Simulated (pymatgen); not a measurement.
# Simulated X-ray powder pattern of Se

Selenium, trigonal, space group P3₁21 (No. 152), a = 4.366 Å and c = 4.954 Å. What is shown is a simulation from the crystal structure: Cu Kα₁ radiation (1.5406 Å), from 10° to 75°, kinematic theory, a B factor of 0.4 Å². Lines under 0.5 % of the strongest are left out.

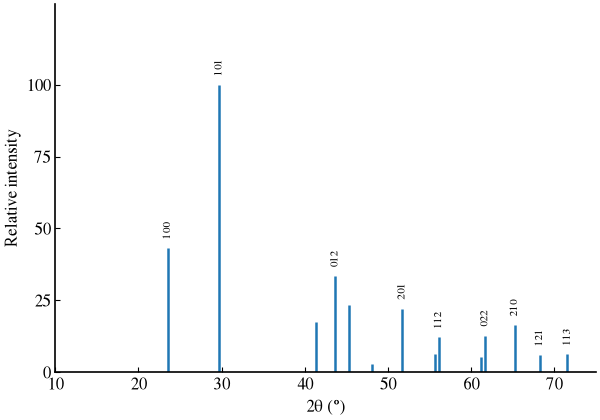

The strongest line is (101) at 2θ = 29.70°, which by Bragg's law belongs to a spacing of 3.006 Å. The next strongest, (100) at 23.51°, reaches 43 % of it. Beyond 49° no line exceeds 23 %; atomic scattering factors for X-rays fall with angle. The first line, (100) at 23.51°, comes from the widest-spaced planes that reflect noticeably, 3.781 Å apart.

Cost of the run (pymatgen, X-ray powder pattern, Se): 2.2 s of wall time on 1 thread of Arm Neoverse N1, shared host.
